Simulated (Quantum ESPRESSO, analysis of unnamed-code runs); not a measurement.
# Vibrations at B_Al in AlN (P6_3mc) from displaced atoms (Quantum ESPRESSO)

Aim: the highest vibrational modes at B_Al in AlN (P6_3mc), charge 0, from forces under small displacements. Model: a cell of 72 host atoms with 1 Al taken out and 1 B put in.

Method: Quantum ESPRESSO plane-wave DFT, PBE, PseudoDojo 0.4.1 SR PBE standard potentials; relaxation and finite-displacement force constants of a defect supercell, in Quantum ESPRESSO 7.5.

### Step 1. The structure

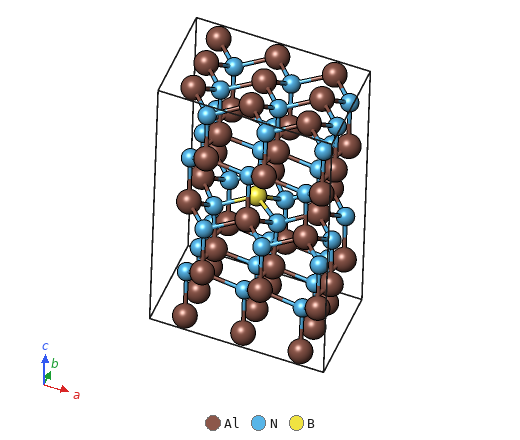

The starting structure, seen slightly off an axis (aluminium brown, nitrogen blue, boron yellow). Some periodic images of atoms are drawn too.

The cell holds 72 atoms: 35 Al, 36 N and 1 B. Its edges and angles: a = 9.385 Å, b = 9.385 Å, c = 10.031 Å, α = 90.0°, β = 90.0°, γ = 120.0°. It derives from AlN. Nearest the centre at fractional (0.444, 0.556, 0.500): B34 at 0.17 Å, N35 at 1.86 Å, N40 at 1.93 Å, N43 at 2.01 Å, N11 at 2.04 Å, Al13 at 3.08 Å, Al41 at 3.09 Å, Al45 at 3.09 Å.

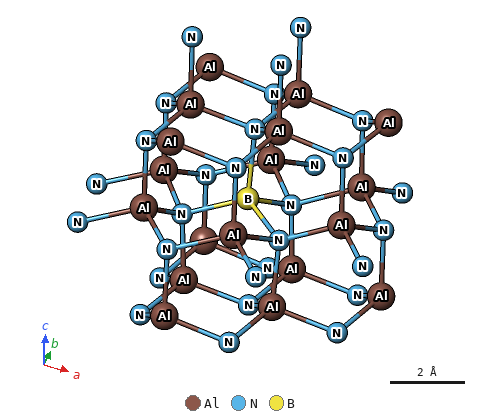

The atoms within 5 Å of the centre.

The host's cell was relaxed beforehand at this level; the supercell's shortest repeat is 9.4 Å, and it is sampled at the zone centre.

### Step 2. Relaxation

Harmonic modes want a structure without forces; the start is slightly displaced and has no symmetry.

File pw.in:

```
&CONTROL
  calculation = 'relax'
  prefix = 'pwscf'
  outdir = './tmp'
  pseudo_dir = './pseudo'
  tprnfor = .true.
  disk_io = 'low'
  nstep = 90
  forc_conv_thr = 0.00047
  etot_conv_thr = 0.0001
/
&SYSTEM
  ibrav = 0
  nat = 72
  ntyp = 3
  ecutwfc = 84
  nbnd = 152
  occupations = 'smearing'
  smearing = 'fd'
  degauss = 0.00073499
  nosym = .true.
/
&ELECTRONS
  conv_thr = 7d-08
  electron_maxstep = 100
  mixing_beta = 0.5
/
&IONS
  ion_dynamics = 'bfgs'
/
ATOMIC_SPECIES
Al    26.9815 Al.upf
N     14.0070 N.upf
B     10.8100 B.upf
CELL_PARAMETERS angstrom
   9.3846425199    0.0000000000    0.0000000000
  -4.6923214100    8.1273389100    0.0000000000
   0.0000000000    0.0000000000   10.0306231666
ATOMIC_POSITIONS crystal
Al     0.2224998753    0.1116624815    0.2492205840
Al     0.1092680518    0.2213830727    0.4981476067
N      0.2235551200    0.1135846415    0.4396334089
N      0.1105714020    0.2231262869    0.1909031608
[... 3 atom lines left out ...]
N      0.1095657367    0.2198829955    0.6907751189
Al     0.2223002654    0.4440994394    0.2458669212
Al     0.1102053297    0.5554660422    0.4997999799
N      0.2077893340    0.4400356822    0.4330529770
[... 1 atom line left out ...]
Al     0.2229863670    0.4460766932    0.7487578073
[... 2 atom lines left out ...]
N      0.1094312700    0.5571416527    0.6905479491
[... 2 atom lines left out ...]
N      0.2225506796    0.7790381713    0.4402699933
[... 1 atom line left out ...]
Al     0.2221193657    0.7769226858    0.7498208551
[... 4 atom lines left out ...]
Al     0.4452444000    0.2216183109    0.4990793594
[... 1 atom line left out ...]
N      0.4442844271    0.2228729697    0.1901888620
[... 3 atom lines left out ...]
N      0.4461211331    0.2222122578    0.6912418666
Al     0.5538121699    0.4450842839    0.2471059602
B      0.4267736683    0.5527458097    0.4929016842
N      0.5672240645    0.4651593106    0.4341505850
N      0.4436367084    0.5559346548    0.1911067269
Al     0.5550835621    0.4440643737    0.7506810129
[... 2 atom lines left out ...]
N      0.4420730145    0.5645258979    0.6918106456
Al     0.5551528926    0.7766869614    0.2494531638
Al     0.4402072579    0.8868007389    0.5001731334
N      0.5424508164    0.7855903756    0.4273137219
N      0.4448737467    0.8873284216    0.1915343839
Al     0.5543466547    0.7749413594    0.7514985381
[... 2 atom lines left out ...]
N      0.4435294696    0.8887944118    0.6891831529
[... 9 atom lines left out ...]
Al     0.7780070140    0.5545602173    0.4994168350
[... 1 atom line left out ...]
N      0.7772364087    0.5560938885    0.1903189337
[... 3 atom lines left out ...]
N      0.7756016926    0.5530049640    0.6917894112
Al     0.8903037693    0.7775180821    0.2504408796
Al     0.7797938273    0.8904229428    0.5010083911
N      0.8895586850    0.7805738450    0.4385052838
N      0.7796109231    0.8898005022    0.1916758926
[... 3 atom lines left out ...]
N      0.7746445607    0.8893674581    0.6904358402
K_POINTS gamma
```

Launch:

```sh
OMP_NUM_THREADS=1 mpirun -n 4 pw.x -in pw.in > pw.out
```

What it wrote:

```text
[shortened: banners, details of potentials and solvers, and blank lines are left out]
     gamma-point specific algorithms are used
     one sub-group per band group will be used
     scalapack distributed-memory algorithm (size of sub-group:  2*  2 procs)
     bravais-lattice index     =            0
     lattice parameter (alat)  =      17.7344  a.u.
     unit-cell volume          =    5162.8632 (a.u.)^3
     number of atoms/cell      =           72
     number of atomic types    =            3
     number of electrons       =       288.00
     number of Kohn-Sham states=          152
     kinetic-energy cutoff     =      84.0000  Ry
     charge density cutoff     =     336.0000  Ry
     scf convergence threshold =      7.0E-08
     mixing beta               =       0.5000
     number of iterations used =            8  plain     mixing
     energy convergence thresh.=      1.0E-04
     force convergence thresh. =      4.7E-04
     Exchange-correlation= PBE
                           (   1   4   3   4   0   0   0)
     nstep                     =           90
     crystal axes: (cart. coord. in units of alat)
               a(1) = (   1.000000   0.000000   0.000000 )
               a(2) = (  -0.500000   0.866025   0.000000 )
               a(3) = (   0.000000   0.000000   1.068834 )
     PseudoPot. # 1 for Al read from file:
     Al.upf
     Pseudo is Norm-conserving + core correction, Zval =  3.0
     PseudoPot. # 2 for N  read from file:
     N.upf
     Pseudo is Norm-conserving + core correction, Zval =  5.0
     PseudoPot. # 3 for B  read from file:
     B.upf
     Pseudo is Norm-conserving + core correction, Zval =  3.0
     atomic species   valence    mass     pseudopotential
     Al                3.00    26.98150     Al( 1.00)
     N                 5.00    14.00700     N ( 1.00)
     B                 3.00    10.81000     B ( 1.00)
     No symmetry found
     site n.     atom                  positions (alat units)
         1        Al     tau(   1) = (   0.1666686   0.0967025   0.2663754  )
         2        Al     tau(   2) = (  -0.0014235   0.1917234   0.5324370  )
         3        N      tau(   3) = (   0.1667628   0.0983672   0.4698950  )
         4        N      tau(   4) = (  -0.0009917   0.1932330   0.2040438  )
[...]
number of k points=     1  Fermi-Dirac smearing, width (Ry)=  0.0007
                       cart. coord. in units 2pi/alat
        k(    1) = (   0.0000000   0.0000000   0.0000000), wk =   2.0000000
     Dense  grid:   268601 G-vectors     FFT dimensions: ( 108, 108, 120)
     starting charge     287.9139, renormalised to     288.0000
     Self-consistent Calculation
     iteration #  1     ecut=    84.00 Ry     beta= 0.50
     total energy              =    -915.14402604 Ry
     estimated scf accuracy    <      21.92412328 Ry
     iteration #  2     ecut=    84.00 Ry     beta= 0.50
     total energy              =    -921.52340432 Ry
     estimated scf accuracy    <       2.32082894 Ry
     iteration #  3     ecut=    84.00 Ry     beta= 0.50
     total energy              =    -921.63331175 Ry
     estimated scf accuracy    <       0.34414464 Ry
[...]
c_bands:  1 eigenvalues not converged
[...]
[... 94 further cycles ...]
[...]
estimated scf accuracy    <       0.00000016 Ry
     iteration #  4     ecut=    84.00 Ry     beta= 0.50
     total energy              =    -922.02853063 Ry
     estimated scf accuracy    <       0.00000002 Ry
     iteration #  5     ecut=    84.00 Ry     beta= 0.50
     total energy              =    -922.02853064 Ry
     estimated scf accuracy    <          2.8E-09 Ry
     iteration #  6     ecut=    84.00 Ry     beta= 0.50
     End of self-consistent calculation
          k = 0.0000 0.0000 0.0000 ( 33574 PWs)   bands (ev):
    -8.1777  -7.4213  -7.2584  -7.0805  -6.9200  -6.9198  -6.9195  -6.8687
    -6.8683  -6.4766  -6.2875  -6.2872  -6.2870  -6.2849  -6.2846  -6.2773
    -6.2716  -6.2716  -6.2569  -6.1947  -6.1936  -6.0358  -5.7114  -5.6921
    -5.6711  -5.6705  -5.6651  -5.6390  -5.6223  -5.6213  -5.5360  -5.5286
[...]
the Fermi energy is     7.5247 ev
!    total energy              =    -922.02853064 Ry
     estimated scf accuracy    <          2.8E-10 Ry
     smearing contrib. (-TS)   =       0.00000000 Ry
     internal energy E=F+TS    =    -922.02853064 Ry
     The total energy is F=E-TS. E is the sum of the following terms:
     one-electron contribution =     -48.61485256 Ry
     hartree contribution      =     208.28336657 Ry
     xc contribution           =    -304.94330232 Ry
     ewald contribution        =    -776.75374233 Ry
     convergence has been achieved in   6 iterations
     Forces acting on atoms (cartesian axes, Ry/au):
     atom    1 type  1   force =    -0.00015574    0.00014825    0.00011934
     atom    2 type  1   force =     0.00004704    0.00012135    0.00001577
     atom    3 type  2   force =     0.00003215   -0.00006036    0.00006456
     atom    4 type  2   force =     0.00006340    0.00013275    0.00003443
[...]
Total force =     0.002651     Total SCF correction =     0.000033
     Energy error            =      1.4E-05 Ry
     Gradient error          =      5.4E-04 Ry/Bohr
     number of scf cycles    =  15
     number of bfgs steps    =  14
     energy             old  =    -922.0285162456 Ry
     energy             new  =    -922.0285306386 Ry
     CASE: energy            _new < energy            _old
     new trust radius        =       0.0021901372 bohr
     new conv_thr            =       0.0000000007 Ry
ATOMIC_POSITIONS (crystal)
Al               0.2215978722        0.1117956560        0.2488530377
Al               0.1153451537        0.2259299192        0.4991944345
N                0.2209433272        0.1108320387        0.4396829578
N                0.1114099750        0.2249420401        0.1918127156
[...]
Self-consistent Calculation
     iteration #  1     ecut=    84.00 Ry     beta= 0.50
     total energy              =    -922.02854110 Ry
     estimated scf accuracy    <       0.00000788 Ry
     iteration #  2     ecut=    84.00 Ry     beta= 0.50
     total energy              =    -922.02854200 Ry
     estimated scf accuracy    <       0.00000082 Ry
     iteration #  3     ecut=    84.00 Ry     beta= 0.50
     total energy              =    -922.02854215 Ry
     estimated scf accuracy    <       0.00000014 Ry
     iteration #  4     ecut=    84.00 Ry     beta= 0.50
     total energy              =    -922.02854217 Ry
     estimated scf accuracy    <       0.00000002 Ry
     iteration #  5     ecut=    84.00 Ry     beta= 0.50
     total energy              =    -922.02854217 Ry
     estimated scf accuracy    <          2.7E-09 Ry
     iteration #  6     ecut=    84.00 Ry     beta= 0.50
     End of self-consistent calculation
          k = 0.0000 0.0000 0.0000 ( 33574 PWs)   bands (ev):
    -8.1777  -7.4219  -7.2585  -7.0803  -6.9197  -6.9195  -6.9194  -6.8688
    -6.8681  -6.4775  -6.2876  -6.2871  -6.2866  -6.2847  -6.2845  -6.2771
    -6.2712  -6.2710  -6.2574  -6.1949  -6.1938  -6.0357  -5.7113  -5.6916
    -5.6713  -5.6708  -5.6653  -5.6388  -5.6223  -5.6214  -5.5364  -5.5283
[...]
the Fermi energy is     7.5244 ev
!    total energy              =    -922.02854217 Ry
     estimated scf accuracy    <          2.5E-10 Ry
     smearing contrib. (-TS)   =       0.00000000 Ry
     internal energy E=F+TS    =    -922.02854217 Ry
     The total energy is F=E-TS. E is the sum of the following terms:
     one-electron contribution =     -48.61766026 Ry
     hartree contribution      =     208.28490817 Ry
     xc contribution           =    -304.94326814 Ry
     ewald contribution        =    -776.75252193 Ry
     convergence has been achieved in   6 iterations
     Forces acting on atoms (cartesian axes, Ry/au):
     atom    1 type  1   force =    -0.00011471    0.00013428    0.00018372
     atom    2 type  1   force =    -0.00005760   -0.00011195    0.00011211
     atom    3 type  2   force =     0.00003838   -0.00006821    0.00015724
     atom    4 type  2   force =     0.00003302    0.00002615   -0.00004459
[...]
Total force =     0.002304     Total SCF correction =     0.000040
     Energy error            =      1.2E-05 Ry
     Gradient error          =      4.3E-04 Ry/Bohr
     bfgs converged in  16 scf cycles and  15 bfgs steps
     (criteria: energy <  1.0E-04 Ry, force <  4.7E-04 Ry/Bohr)
     End of BFGS Geometry Optimization
     Final energy             =    -922.0285421717 Ry
Begin final coordinates
ATOMIC_POSITIONS (crystal)
Al               0.2215978722        0.1117956560        0.2488530377
Al               0.1153451537        0.2259299192        0.4991944345
N                0.2209433272        0.1108320387        0.4396829578
N                0.1114099750        0.2249420401        0.1918127156
[...]
End final coordinates
   JOB DONE.
```

The job ended after 8.4 min (4 MPI ranks of Arm Neoverse V2, shared host; peak memory 1.4 GiB).

Relaxation path:

```tsv
step	energy less that of the first step (eV)
0	0.0000
1	-1.4756
2	-2.4418
3	-2.9185
4	-3.0167
5	-3.0829
6	-3.1381
7	-3.1557
8	-3.1624
9	-3.1691
10	-3.1716
11	-3.1723
12	-3.1731
13	-3.1734
14	-3.1736
15	-3.1738
```

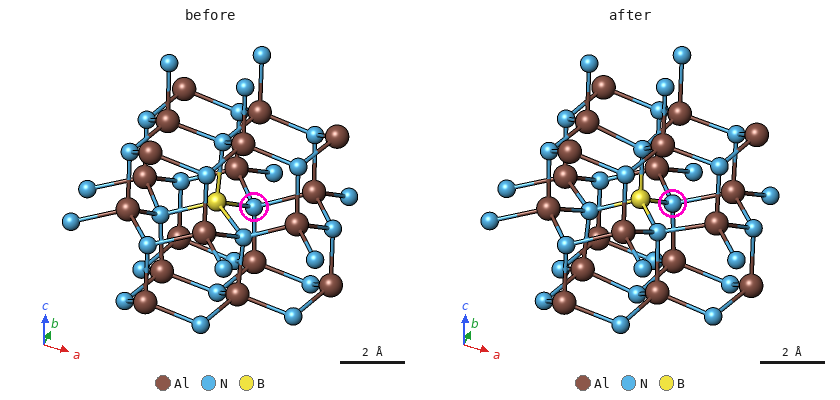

Before and after: the atoms that start within 5 Å of the centre. N43, which moves most, is ringed if it is among them.

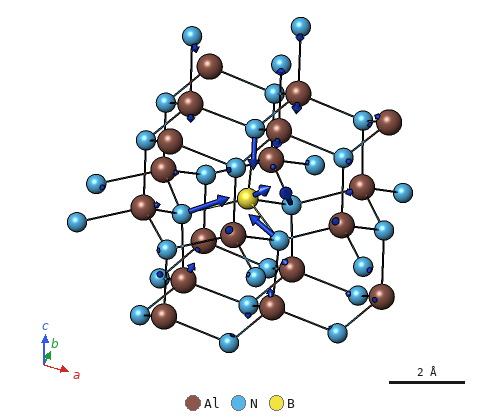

Displacements in the relaxation near the centre, exaggerated; the longest in the cell stands for 0.36 Å.

The atoms that moved most (Å):

```tsv
atom	dx	dy	dz	length
N43	0.148	-0.262	0.206	0.365
N11	0.278	0.140	0.149	0.345
N40	0.054	-0.070	-0.238	0.254
N35	-0.198	-0.064	0.137	0.249
B34	0.141	0.026	0.101	0.175
Al45	-0.012	0.007	-0.094	0.095
Al37	-0.024	0.015	-0.085	0.090
Al9	0.028	0.029	0.073	0.083
```

From the first step to the last the energy fell by 3.174 eV, and the largest move was 0.36 Å (N43).

### Step 3. Displaced atoms

Forces at +u and −u give one row of force constants by a central difference; the threshold is tighter, since small differences of forces are read.

5 atoms, the light atom and those nearest to it (N11, B34, N35, N40 and N43) are moved by ±0.015 Å along x, y and z, one at a time: 30 runs. The first:

File pw.in:

```
&CONTROL
  calculation = 'scf'
  prefix = 'pwscf'
  outdir = './tmp'
  pseudo_dir = './pseudo'
  tprnfor = .true.
  disk_io = 'low'
/
&SYSTEM
  ibrav = 0
  nat = 72
  ntyp = 3
  ecutwfc = 84
  nbnd = 152
  occupations = 'smearing'
  smearing = 'fd'
  degauss = 0.00073499
  nosym = .true.
/
&ELECTRONS
  conv_thr = 1d-09
  electron_maxstep = 100
  mixing_beta = 0.5
  startingpot = 'file'
  startingwfc = 'file'
/
ATOMIC_SPECIES
Al    26.9815 Al.upf
N     14.0070 N.upf
B     10.8100 B.upf
CELL_PARAMETERS angstrom
   9.3846425199    0.0000000000    0.0000000000
  -4.6923214100    8.1273389100    0.0000000000
   0.0000000000    0.0000000000   10.0306231666
ATOMIC_POSITIONS crystal
Al     0.2215978722    0.1117956560    0.2488530377
Al     0.1153451537    0.2259299192    0.4991944345
[... 8 atom lines left out ...]
N      0.2476494727    0.4572817739    0.4478961804
[... 22 atom lines left out ...]
B      0.4434076401    0.5559223968    0.5029458328
N      0.5422373339    0.4573172895    0.4478392303
[... 1 atom line left out ...]
Al     0.5534849876    0.4459580095    0.7421578460
[... 2 atom lines left out ...]
N      0.4434622628    0.5558981546    0.6680803941
[... 2 atom lines left out ...]
N      0.5421296939    0.7533951510    0.4478815986
[... 28 atom lines left out ...]
N      0.7774605894    0.8892473045    0.6898393526
K_POINTS gamma
```

What it wrote:

```text
[shortened: banners, details of potentials and solvers, and blank lines are left out]
[banner, memory and clock lines left out]
     gamma-point specific algorithms are used
     one sub-group per band group will be used
     bravais-lattice index     =            0
     lattice parameter (alat)  =      17.7344  a.u.
     unit-cell volume          =    5162.8632 (a.u.)^3
     number of atoms/cell      =           72
     number of atomic types    =            3
     number of electrons       =       288.00
     number of Kohn-Sham states=          152
     kinetic-energy cutoff     =      84.0000  Ry
     charge density cutoff     =     336.0000  Ry
     scf convergence threshold =      1.0E-09
     mixing beta               =       0.5000
     number of iterations used =            8  plain     mixing
     Exchange-correlation= PBE
                           (   1   4   3   4   0   0   0)
     crystal axes: (cart. coord. in units of alat)
[...]
The initial density is read from file :
     ./tmp/pwscf.save/charge-density
     Self-consistent Calculation
     iteration #  1     ecut=    84.00 Ry     beta= 0.50
     total energy              =    -922.02511707 Ry
     estimated scf accuracy    <       0.01529141 Ry
     iteration #  2     ecut=    84.00 Ry     beta= 0.50
[...]
total energy              =    -922.02841386 Ry
     estimated scf accuracy    <          5.8E-09 Ry
     iteration # 10     ecut=    84.00 Ry     beta= 0.50
[...]
k = 0.0000 0.0000 0.0000 ( 33574 PWs)   bands (ev):
    -8.1780  -7.4234  -7.2586  -7.0810  -6.9217  -6.9203  -6.9188  -6.8683
[...]
the Fermi energy is     7.5247 ev
!    total energy              =    -922.02841386 Ry
     estimated scf accuracy    <          3.2E-10 Ry
[...]
convergence has been achieved in  10 iterations
     Forces acting on atoms (cartesian axes, Ry/au):
     atom    1 type  1   force =    -0.00001664    0.00022861    0.00038163
[...]
Total force =     0.010771     Total SCF correction =     0.000021
```

Wall time 39 s (4 MPI ranks); peak memory 1.4 GiB.

Force on B34 when it is itself moved (eV/Å):

```tsv
move	Fx	Fy	Fz
−x	0.2208	0.0086	-0.0047
+x	-0.2094	0.0082	-0.0050
−y	0.0059	0.2174	-0.0048
+y	0.0055	-0.2123	-0.0050
−z	0.0058	0.0056	0.2331
+z	0.0055	0.0053	-0.2577
```

The 30 runs took 20 min together.

### Step 4. The modes

The force constants among the moved atoms are symmetrised, corrected on the diagonal by the sum over all atoms, weighted by the masses and diagonalised.

Frequencies (cm⁻¹): 437, 445, 445, 517, 518, 537, 538, 538, 572, 620, 620, 667, 732, 732, 736.

The highest, neighbours within 1.3 cm⁻¹ together:

```tsv
mode (cm⁻¹)	modes	mostly on	share
736	1	B34	0.56
732	2	B34 and 4 N	1.00
667	1	4 N atoms	1.00
620	2	4 N atoms	1.00
572	1	4 N atoms	0.84
538	3	4 N atoms	0.99
518	2	3 N atoms	0.73
```

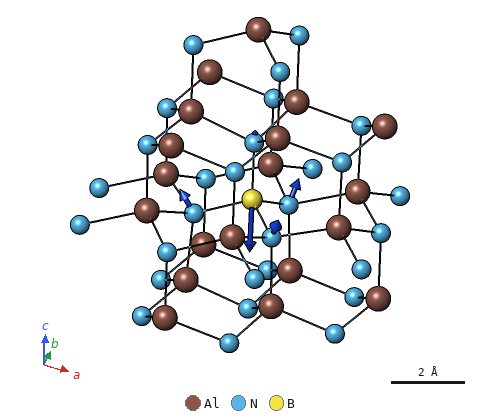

Displacements in the mode at 736 cm⁻¹; arrows are exaggerated.

With one mass changed (modes that lie mostly on that atom and can be followed):

```tsv
atom	new mass (u)	mode (cm⁻¹)	with the new mass (cm⁻¹)	old over new
B34	10.013	736	753	0.978
B34	10.013	732	745	0.983
B34	10.013	732	745	0.983
```

### Step 5. Results

* atoms displaced: 5
* highest modes: 736, 732 (2 modes), 667, 620 (2 modes) cm⁻¹
* highest mode lies on: B34, share 0.56

**Reading.** The highest mode lies at 736 cm⁻¹, with a share of 0.56 on B34. In the relaxed cell the nearest neighbours of B34 are N40 at 1.66 Å, N11 at 1.70 Å and N35 at 1.70 Å. A mass of 10.01 u on B34 moves the 736 cm⁻¹ mode to 753 cm⁻¹, a ratio of 0.978 against 0.962 for the atom alone on a fixed wall. The host's spectrum isn't part of this session; modes inside it are discrete here only because the other atoms are held. The runs told in this session's steps took 29 min of wall time together, on 4 MPI ranks. Limits: harmonic modes at zero temperature, one cell at the zone centre, and PBE's own bond lengths, which move frequencies by a few per cent; hydrogen in a bridge or a short hydrogen bond is strongly anharmonic, and modes on the outer displaced atoms depend on the cut.

[Logs are printed without paths, hosts, clocks, repeated set-up lines and the standing remarks that a program may print on its own settings, such as how far it seeks lower states.]

[Hosts, paths, dates, database ids (printed as entryN), source tags and the programs' standing remarks are cut or masked in the printed files.]
